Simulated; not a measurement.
# MoN+ (singlet): wave-function methods side by side, def2-SVP, part 2 of 2

Gaussian basis; def2-SVP, core rule «outside noble gas», up to 5 orbitals frozen. The steps go on from the part before.

### 6 CCSDT(Q) on RHF

Contents of in.yaml:

```yaml
crystal:
  periodic: [false, false, false]
  atoms:
    - {symbol: Mo, position_ang: [0.000000, 0.000000, 0.000000]}
    - {symbol: N, position_ang: [0.000000, 0.000000, 1.601800]}
basis:
  gaussian: {orbitals: def2-SVP}
total_charge: 1
magnetization: {spin_polarized: false}
correlation: {method: ccsdt_q, electrons: outside_noble_gas}
```

Command:

```bash
$ dft run in.yaml --threads 1 --pin off --events-out ev --progress --plain --max-ram 2393MiB
```

Standard output:

```text
Functional definition: HF
  name "HF"
  cite "Fock, Z. Phys. 61, 126 (1930) doi:10.1007/BF01340294"
  parent pbe
  exchange = exact_x
  correlation = 0
799 factors; integrals over basis functions are off by at most 1.2e-7 eV
mean field evaluation 1: about -3294.2771 eV, gradient 8.0e1 eV
mean field evaluation 2: about -3294.2882 eV, gradient 8.0e1 eV
mean field evaluation 4: about -3307.4358 eV, gradient 9.6e0 eV
mean field evaluation 8: about -3307.6755 eV, gradient 5.8e-1 eV
mean field evaluation 16: about -3307.4269 eV, gradient 9.6e0 eV
mean field evaluation 32: about -3296.1580 eV, gradient 1.4e0 eV
mean field evaluation 64: about -3302.7495 eV, gradient 1.2e1 eV
mean field evaluation 96: about -3297.6366 eV, gradient 1.2e0 eV
mean field evaluation 128: about -3296.1402 eV, gradient 2.3e0 eV
mean field evaluation 160: about -3294.1520 eV, gradient 2.6e1 eV
mean field evaluation 192: about -3302.6958 eV, gradient 5.1e-2 eV
mean field evaluation 224: about -3282.0862 eV, gradient 2.7e1 eV
mean field evaluation 256: about -3298.5856 eV, gradient 1.2e-3 eV
mean field evaluation 288: about -3297.6372 eV, gradient 8.4e-1 eV
mean field evaluation 320: about -3298.2539 eV, gradient 2.1e-1 eV
mean field evaluation 352: about -3297.0967 eV, gradient 2.8e-1 eV
mean field evaluation 384: about -3307.6772 eV, gradient 2.1e-1 eV
mean field evaluation 416: about -3296.1710 eV, gradient 4.1e-4 eV
mean field evaluation 448: about -3293.2079 eV, gradient 9.5e0 eV
mean field evaluation 480: about -3298.5773 eV, gradient 5.7e-2 eV
a density is far from that of the atoms, so the factors are made again for it
837 factors; integrals over basis functions are off by at most 9.3e-8 eV
mean field evaluation 512: about -3297.0977 eV, gradient 9.1e-2 eV
mean field evaluation 544: about -3298.5856 eV, gradient 6.6e-5 eV
mean field evaluation 576: about -3294.2690 eV, gradient 1.4e1 eV
mean field evaluation 608: about -3297.0978 eV, gradient 2.7e-2 eV
mean field evaluation 640: about -3294.1239 eV, gradient 3.0e1 eV
mean field evaluation 672: about -3299.0799 eV, gradient 4.0e1 eV
mean field evaluation 704: about -3298.3672 eV, gradient 3.1e1 eV
mean field evaluation 736: about -3298.5788 eV, gradient 3.0e-1 eV
mean field evaluation 768: about -3297.6458 eV, gradient 5.7e-3 eV
mean field evaluation 800: about -3297.9846 eV, gradient 2.1e0 eV
mean field evaluation 832: about -3297.4029 eV, gradient 2.9e0 eV
mean field evaluation 864: about -3296.7375 eV, gradient 8.1e0 eV
mean field evaluation 896: about -3296.1750 eV, gradient 3.2e-1 eV
mean field evaluation 928: about -3296.4618 eV, gradient 4.8e-3 eV
mean field evaluation 960: about -3291.7694 eV, gradient 3.6e1 eV
mean field -3307.67786566 eV, -121.5549195385 hartree, gradient 2.4e-6 eV, S^2 0.000000; 8 other end points of the search recorded, 0 dependent functions left out; unrestricted orbitals would lower it
determinant -3307.67786566 eV, -121.5549195385 hartree, with singles and doubles -3316.34615316 eV, -121.8734732286 hartree
determinant -3298.58564547 eV, -121.2207866092 hartree, with singles and doubles -3305.34708600 eV, -121.4692649657 hartree
determinant -3297.09780890 eV, -121.1661096238 hartree, with singles and doubles -3303.41373646 eV, -121.3982156805 hartree
determinant -3296.17099070 eV, -121.1320496834 hartree, with singles and doubles -3302.44324924 eV, -121.3625509330 hartree
5 core orbitals not correlated: weight in the atoms' cores, before any rotation towards them, 0.982 or more for the frozen orbitals, at most 0.013 for the correlated occupied ones
reference -3307.67786566 eV, -121.5549195385 hartree; 5, 5 occupied and 35, 35 virtual orbitals, 837 factors
second order -9.87893906 eV of doubles, -0.00000000 eV of singles
cycle   1  -7.59627358 eV  change     2.3e0 eV  update   2.3e-1
cycle   2  -8.77428491 eV  change    -1.2e0 eV  update   1.8e-1
cycle   3  -9.01880512 eV  change   -2.4e-1 eV  update   3.5e-2
cycle   4  -9.14862998 eV  change   -1.3e-1 eV  update   1.9e-2
cycle   5  -9.15483572 eV  change   -6.2e-3 eV  update   8.6e-3
cycle   6  -9.16220850 eV  change   -7.4e-3 eV  update   5.4e-3
cycle   7  -9.16716131 eV  change   -5.0e-3 eV  update   4.4e-3
cycle   8  -9.16995089 eV  change   -2.8e-3 eV  update   4.0e-3
cycle   9  -9.17284579 eV  change   -2.9e-3 eV  update   3.8e-3
cycle  10  -9.17094330 eV  change    1.9e-3 eV  update   3.6e-3
cycle  11  -9.17467188 eV  change   -3.7e-3 eV  update   3.4e-3
cycle  12  -9.17877608 eV  change   -4.1e-3 eV  update   3.2e-3
cycle  13  -9.18571955 eV  change   -6.9e-3 eV  update   2.7e-3
cycle  14  -9.20097252 eV  change   -1.5e-2 eV  update   1.8e-3
cycle  15  -9.19952725 eV  change    1.4e-3 eV  update   9.5e-4
cycle  16  -9.20038290 eV  change   -8.6e-4 eV  update   5.4e-4
cycle  17  -9.20083158 eV  change   -4.5e-4 eV  update   3.5e-4
cycle  18  -9.20044567 eV  change    3.9e-4 eV  update   1.7e-4
cycle  19  -9.20035518 eV  change    9.0e-5 eV  update   1.1e-4
cycle  20  -9.20048781 eV  change   -1.3e-4 eV  update   5.4e-5
cycle  21  -9.20054027 eV  change   -5.2e-5 eV  update   2.6e-5
cycle  22  -9.20053989 eV  change    3.8e-7 eV  update   1.5e-5
cycle  23  -9.20052183 eV  change    1.8e-5 eV  update   8.2e-6
cycle  24  -9.20053141 eV  change   -9.6e-6 eV  update   4.5e-6
cycle  25  -9.20052732 eV  change    4.1e-6 eV  update   2.7e-6
cycle  26  -9.20052529 eV  change    2.0e-6 eV  update   1.2e-6
cycle  27  -9.20052665 eV  change   -1.4e-6 eV  update   7.7e-7
cycle  28  -9.20052757 eV  change   -9.3e-7 eV  update   5.0e-7
cycle  29  -9.20052747 eV  change    1.0e-7 eV  update   3.4e-7
cycle  30  -9.20052808 eV  change   -6.1e-7 eV  update   2.7e-7
cycle  31  -9.20052834 eV  change   -2.5e-7 eV  update   1.9e-7
cycle  32  -9.20052835 eV  change   -1.3e-8 eV  update   2.0e-7
cycle   1  -9.20052794 eV  update   2.5e-7
cycle   2  -9.20052796 eV  change   -2.1e-8 eV  update   2.3e-7
cycle   3  -9.20052806 eV  change   -1.0e-7 eV  update   2.2e-7
cycle   4  -9.20052819 eV  change   -1.3e-7 eV  update   2.0e-7
cycle   5  -9.20052869 eV  change   -5.0e-7 eV  update   1.8e-7
cycle   6  -9.20052909 eV  change   -4.0e-7 eV  update   1.5e-7
perturbative correction -0.12753402 eV, -0.0046867888 hartree
Total energy: -3317.00592877 eV, -121.8977195349 hartree
```

It took 19 s on 1 thread of Arm Neoverse V1, shared host; peak memory 0.27 GiB.

From the report: correlation -9.3281 eV; T1 0.026; largest double amplitude 0.33.

### 7 CCSDT(Q) on UHF

in.yaml, as its differences from that of step 6:

```diff
@@ -8,3 +8,3 @@
 total_charge: 1
-magnetization: {spin_polarized: false}
+magnetization: {spin_polarized: true, initial_magnetization: 0}
 correlation: {method: ccsdt_q, electrons: outside_noble_gas}
```

The command is unchanged.

Standard output:

```text
Functional definition: HF
  name "HF"
  cite "Fock, Z. Phys. 61, 126 (1930) doi:10.1007/BF01340294"
  parent pbe
  exchange = exact_x
  correlation = 0
799 factors; integrals over basis functions are off by at most 1.2e-7 eV
mean field evaluation 1: about -3294.1815 eV, gradient 5.7e1 eV
mean field evaluation 2: about -3294.3641 eV, gradient 5.7e1 eV
mean field evaluation 4: about -3307.4263 eV, gradient 6.6e0 eV
mean field evaluation 8: about -3307.6750 eV, gradient 4.6e-1 eV
mean field evaluation 16: about -3307.8167 eV, gradient 9.8e-1 eV
mean field evaluation 32: about -3308.6313 eV, gradient 4.2e-6 eV
mean field evaluation 64: about -3308.3621 eV, gradient 3.1e0 eV
mean field evaluation 96: about -3305.0649 eV, gradient 1.8e0 eV
mean field evaluation 128: about -3307.0284 eV, gradient 3.5e-2 eV
mean field evaluation 160: about -3287.3900 eV, gradient 4.8e1 eV
mean field evaluation 192: about -3307.6779 eV, gradient 1.8e-5 eV
mean field evaluation 224: about -3308.6313 eV, gradient 1.9e-3 eV
mean field evaluation 256: about -3308.6370 eV, gradient 8.1e-2 eV
mean field evaluation 288: about -3307.1600 eV, gradient 2.0e0 eV
mean field evaluation 320: about -3307.9072 eV, gradient 1.5e1 eV
mean field evaluation 352: about -3306.2650 eV, gradient 2.4e0 eV
mean field evaluation 384: about -3307.0284 eV, gradient 3.8e-3 eV
mean field evaluation 416: about -3305.4262 eV, gradient 2.4e0 eV
mean field evaluation 448: about -3308.4847 eV, gradient 6.5e-1 eV
mean field evaluation 480: about -3308.6091 eV, gradient 1.7e0 eV
mean field evaluation 512: about -3307.0284 eV, gradient 2.7e-3 eV
mean field evaluation 544: about -3308.6313 eV, gradient 6.2e-3 eV
mean field evaluation 576: about -3307.8129 eV, gradient 8.8e-3 eV
mean field evaluation 608: about -3307.0284 eV, gradient 2.1e-2 eV
mean field evaluation 640: about -3307.8129 eV, gradient 1.2e-2 eV
mean field evaluation 672: about -3305.8625 eV, gradient 4.7e-2 eV
mean field evaluation 704: about -3306.3958 eV, gradient 1.8e-2 eV
mean field evaluation 736: about -3306.1330 eV, gradient 5.3e-1 eV
mean field evaluation 768: about -3305.3390 eV, gradient 6.5e-1 eV
mean field evaluation 800: about -3305.5495 eV, gradient 9.8e-1 eV
mean field evaluation 832: about -3305.7381 eV, gradient 8.8e-1 eV
mean field evaluation 864: about -3305.5800 eV, gradient 4.9e-1 eV
mean field evaluation 896: about -3305.5533 eV, gradient 1.5e0 eV
mean field evaluation 928: about -3305.5650 eV, gradient 3.2e-1 eV
mean field evaluation 960: about -3304.9210 eV, gradient 3.5e-2 eV
mean field evaluation 992: about -3305.2003 eV, gradient 5.4e-3 eV
mean field evaluation 1024: about -3304.3470 eV, gradient 2.6e-3 eV
mean field evaluation 1056: about -3305.7479 eV, gradient 1.1e0 eV
mean field evaluation 1088: about -3305.8900 eV, gradient 2.5e-1 eV
mean field evaluation 1120: about -3305.5280 eV, gradient 2.1e0 eV
mean field evaluation 1152: about -3305.5677 eV, gradient 3.3e-1 eV
mean field evaluation 1184: about -3305.5955 eV, gradient 7.3e-2 eV
mean field evaluation 1216: about -3305.5961 eV, gradient 5.0e-3 eV
mean field evaluation 1248: about -3305.5527 eV, gradient 4.2e-1 eV
mean field evaluation 1280: about -3305.5582 eV, gradient 4.2e-1 eV
mean field evaluation 1312: about -3301.8941 eV, gradient 1.3e-2 eV
mean field evaluation 1344: about -3301.8452 eV, gradient 3.9e-2 eV
mean field evaluation 1376: about -3305.1457 eV, gradient 4.4e-1 eV
mean field evaluation 1408: about -3305.0816 eV, gradient 7.3e-1 eV
mean field evaluation 1440: about -3305.1756 eV, gradient 3.8e-1 eV
mean field evaluation 1472: about -3305.2003 eV, gradient 9.3e-2 eV
mean field evaluation 1504: about -3302.3699 eV, gradient 7.8e0 eV
mean field evaluation 1536: about -3305.7752 eV, gradient 2.7e-4 eV
mean field evaluation 1568: about -3299.7413 eV, gradient 2.2e1 eV
mean field evaluation 1600: about -3306.4444 eV, gradient 9.0e-1 eV
mean field evaluation 1632: about -3308.3378 eV, gradient 5.9e0 eV
mean field evaluation 1664: about -3304.4645 eV, gradient 1.3e1 eV
mean field evaluation 1696: about -3302.1662 eV, gradient 1.9e1 eV
mean field evaluation 1728: about -3305.0164 eV, gradient 6.5e-1 eV
mean field -3308.63132712 eV, -121.5899586007 hartree, gradient 4.1e-6 eV, S^2 1.507193; 32 other end points of the search recorded, 0 dependent functions left out
determinant -3308.63132712 eV, -121.5899586007 hartree, with singles and doubles -3317.12437589 eV, -121.9020723863 hartree
determinant -3307.81291741 eV, -121.5598825988 hartree, with singles and doubles -3316.35679842 eV, -121.8738644346 hartree
determinant -3307.67786564 eV, -121.5549195376 hartree, with singles and doubles -3316.34587243 eV, -121.8734629117 hartree
determinant -3307.02841108 eV, -121.5310525228 hartree, with singles and doubles -3315.23406551 eV, -121.8326047610 hartree
determinant -3306.39584597 eV, -121.5078061839 hartree, with singles and doubles -3315.20272730 eV, -121.8314531030 hartree
determinant -3306.36385672 eV, -121.5066306006 hartree, with singles and doubles -3315.20999279 eV, -121.8317201051 hartree
determinant -3306.18937394 eV, -121.5002184768 hartree, with singles and doubles -3313.85755254 eV, -121.7820188424 hartree
determinant -3305.89176649 eV, -121.4892816045 hartree, with singles and doubles -3313.03521480 eV, -121.7517984879 hartree
determinant -3305.86262781 eV, -121.4882107778 hartree, with singles and doubles -3312.85757065 eV, -121.7452701860 hartree
determinant -3305.77517431 eV, -121.4849969210 hartree, with singles and doubles -3312.79785937 eV, -121.7430758367 hartree
determinant -3305.59611929 eV, -121.4784167704 hartree, with singles and doubles -3312.70031734 eV, -121.7394912332 hartree
determinant -3305.20028721 eV, -121.4638702097 hartree, with singles and doubles -3312.36021274 eV, -121.7269926198 hartree
determinant -3305.17762555 eV, -121.4630374089 hartree, with singles and doubles -3312.35804252 eV, -121.7269128656 hartree
determinant -3305.17501853 eV, -121.4629416029 hartree, with singles and doubles -3312.56352213 eV, -121.7344641022 hartree
determinant -3305.14267650 eV, -121.4617530552 hartree, with singles and doubles -3312.30290585 eV, -121.7248866305 hartree
5 core orbitals not correlated: weight in the atoms' cores, before any rotation towards them, 0.973 or more for the frozen orbitals, at most 0.020 for the correlated occupied ones
reference -3308.63132712 eV, -121.5899586007 hartree; 5, 5 occupied and 35, 35 virtual orbitals, 799 factors
second order -8.04289802 eV of doubles, -0.00000000 eV of singles
cycle   1  -7.07963573 eV  change    9.6e-1 eV  update   2.0e-1
cycle   2  -8.05428186 eV  change   -9.7e-1 eV  update   1.1e-1
cycle   3  -8.69230172 eV  change   -6.4e-1 eV  update   7.3e-2
cycle   4  -8.94233237 eV  change   -2.5e-1 eV  update   4.6e-2
cycle   5  -8.92863878 eV  change    1.4e-2 eV  update   2.6e-2
cycle   6  -8.96938977 eV  change   -4.1e-2 eV  update   1.7e-2
cycle   7  -9.01386327 eV  change   -4.4e-2 eV  update   1.5e-2
cycle   8  -9.03952770 eV  change   -2.6e-2 eV  update   1.4e-2
cycle   9  -9.08485370 eV  change   -4.5e-2 eV  update   1.3e-2
cycle  10  -9.14495556 eV  change   -6.0e-2 eV  update   1.0e-2
cycle  11  -9.18675753 eV  change   -4.2e-2 eV  update   7.9e-3
cycle  12  -9.20975891 eV  change   -2.3e-2 eV  update   5.6e-3
cycle  13  -9.22035274 eV  change   -1.1e-2 eV  update   3.5e-3
cycle  14  -9.22789071 eV  change   -7.5e-3 eV  update   2.4e-3
cycle  15  -9.23039952 eV  change   -2.5e-3 eV  update   1.3e-3
cycle  16  -9.23196472 eV  change   -1.6e-3 eV  update   6.2e-4
cycle  17  -9.23284727 eV  change   -8.8e-4 eV  update   3.3e-4
cycle  18  -9.23227593 eV  change    5.7e-4 eV  update   2.0e-4
cycle  19  -9.23209192 eV  change    1.8e-4 eV  update   1.3e-4
cycle  20  -9.23190519 eV  change    1.9e-4 eV  update   8.3e-5
cycle  21  -9.23173351 eV  change    1.7e-4 eV  update   5.5e-5
cycle  22  -9.23172507 eV  change    8.4e-6 eV  update   3.8e-5
cycle  23  -9.23174193 eV  change   -1.7e-5 eV  update   2.7e-5
cycle  24  -9.23176955 eV  change   -2.8e-5 eV  update   2.1e-5
cycle  25  -9.23180023 eV  change   -3.1e-5 eV  update   1.8e-5
cycle  26  -9.23184706 eV  change   -4.7e-5 eV  update   1.6e-5
cycle  27  -9.23189657 eV  change   -5.0e-5 eV  update   1.4e-5
cycle  28  -9.23198440 eV  change   -8.8e-5 eV  update   1.1e-5
cycle  29  -9.23202469 eV  change   -4.0e-5 eV  update   8.1e-6
cycle  30  -9.23203965 eV  change   -1.5e-5 eV  update   5.6e-6
cycle  31  -9.23204173 eV  change   -2.1e-6 eV  update   3.2e-6
cycle  32  -9.23203798 eV  change    3.7e-6 eV  update   2.5e-6
cycle  33  -9.23203426 eV  change    3.7e-6 eV  update   1.7e-6
cycle  34  -9.23203100 eV  change    3.3e-6 eV  update   1.1e-6
cycle  35  -9.23203059 eV  change    4.0e-7 eV  update   6.6e-7
perturbative correction -0.11288566 eV, -0.0041484716 hartree
WARN: the results are in doubt because among natural orbitals full CI differs from the method by +0.960 eV
Total energy: -3317.97624338 eV, -121.9333779390 hartree
In doubt: among natural orbitals full CI differs from the method by +0.960 eV
```

It took 53 s on 1 thread of Arm Neoverse V1, shared host; peak memory 0.35 GiB.

From the report: ⟨S²⟩ of the determinant 1.507 (pure singlet: 0.00); correlation -9.3449 eV; T1 0.096; largest double amplitude 0.55. The determinant of CCSDT(Q) (⟨S²⟩ 1.51) is far from a pure spin state, so its energy mixes those of several spin states; high orders of coupled cluster remove much of that, low ones don't. Mind the lines of doubt at the end of the log.

### 8 The ladder

No level here is safe as a reference; RCCSDT(Q) serves as a yardstick only. Rows without a time are mean-field rows or come out of runs for another level: lower rungs of the coupled-cluster runs, or the Hartree-Fock search. The times of RCCSD(T), UCCSD(T) include forces.

Differences are taken before rounding.

| method | energy from the lowest RHF (meV) | from RCCSDT(Q) (meV) | time |
| --- | --- | --- | --- |
| RHF | 0.0 | +9328.1 |  |
| RMP2 | -9878.9 | -550.8 |  |
| UMP2 | -10539.2 | -1211.1 |  |
| RCCSD | -8676.5 | +651.7 |  |
| UCCSD | -9532.1 | -204.0 |  |
| RCCSD(T) | -9194.3 | +133.8 | 2.7 s |
| UCCSD(T) | -10126.8 | -798.7 | 19 s |
| RCCSDT | -9200.6 | +127.5 |  |
| RCCSDT(Q) | -9328.1 | 0 | 19 s |

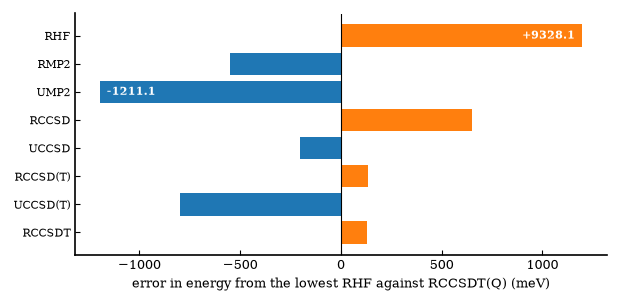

How far each level lands from RCCSDT(Q). Bars with a number in them are cut short.

Not comparable, so not listed: CISD; CCSDT(Q) on UHF (they don't share determinant, frozen orbitals or solution with the rows shown, or repeat one).

Left out of the table: UHF (another determinant or state than the rows shown).

The program flags UCCSD(T) as in doubt (see the logs), so read those rows with care; the flags are other amplitudes.

### 9 Results

What follows sums up all 2 parts.

| quantity | value |
| --- | --- |
| RCCSDT(Q) from the RHF energy | -9.3281 eV |
| RMP2 from RCCSDT(Q) | -550.8 meV |
| UMP2 from RCCSDT(Q) | -1211.1 meV |
| RCCSD from RCCSDT(Q) | +651.7 meV |
| RCCSD(T) from RCCSDT(Q) | +133.8 meV |
| UCCSD(T) from RCCSDT(Q) | -798.7 meV |
| T1 diagnostic | 0.030 |

RCCSD(T) misses by +133.8 meV, 1.4 % of the correlation energy. CCSD(T) misses by +133.8 meV on the restricted determinant and by -798.7 meV on the unrestricted one; the two need not hold the same state or core. Coupled cluster took another determinant than the lowest Hartree-Fock one. Warnings: restricted reference is unstable; spin contamination; coupled cluster took another determinant than the lowest; large T1 diagnostic.

The restricted and unrestricted ladders end 0.93 eV apart at CCSD(T), which points to two states or an unsound top rung; rows of one don't measure the error of the other.
